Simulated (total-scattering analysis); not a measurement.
# S(Q) of disordered ZnSe

The sample is disordered ZnSe at 1200 K, 800 atoms in a periodic box. The method: classical molecular dynamics, Stillinger-Weber II-VI potential (Zhou et al., Phys. Rev. B 88, 085309 (2013)). The density is 4.82 g/cm³. All curves are averages over 8.0 ps. How it was made: 800 atoms placed at random at 5.1 g/cm³, melted at 2600 K for 8 ps, cooled at 50 K/ps.

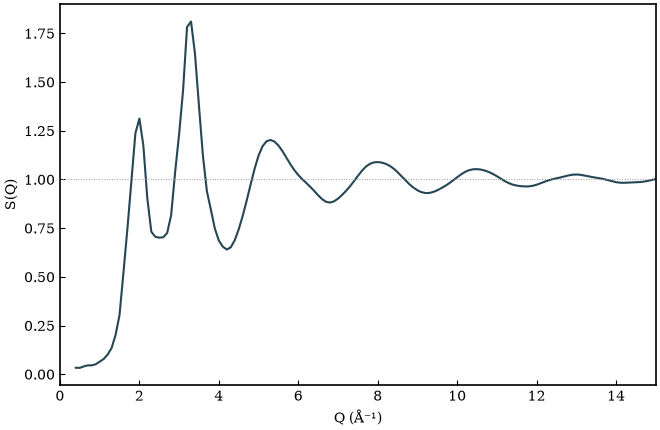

S(Q) has its highest peak at Q = 3.26 Å⁻¹, where it reaches about 1.8. The neutron curve nearly falls on the X-ray one that is drawn, because the pairs have nearly the same weights for both. A smaller peak comes before it, at 2.0 Å⁻¹. Further peaks follow at 5.3 and 8.0 Å⁻¹, lower and lower as S(Q) settles to 1. Beyond 6 Å⁻¹ the maxima of the curve follow one another every 2.52 Å⁻¹ or so. Such a ripple comes from one sharp distance of about 2π/2.52 = 2.5 Å: the nearest Zn–Se pairs, 2.52 Å apart.

Unless a measurement is named, the values are calculated.

Run time: 1.7 min on 1 thread of Intel Xeon 6975P-C (Granite Rapids), shared host (LAMMPS, dynamics of 91773 steps in all, ZnSe, 800 atoms).
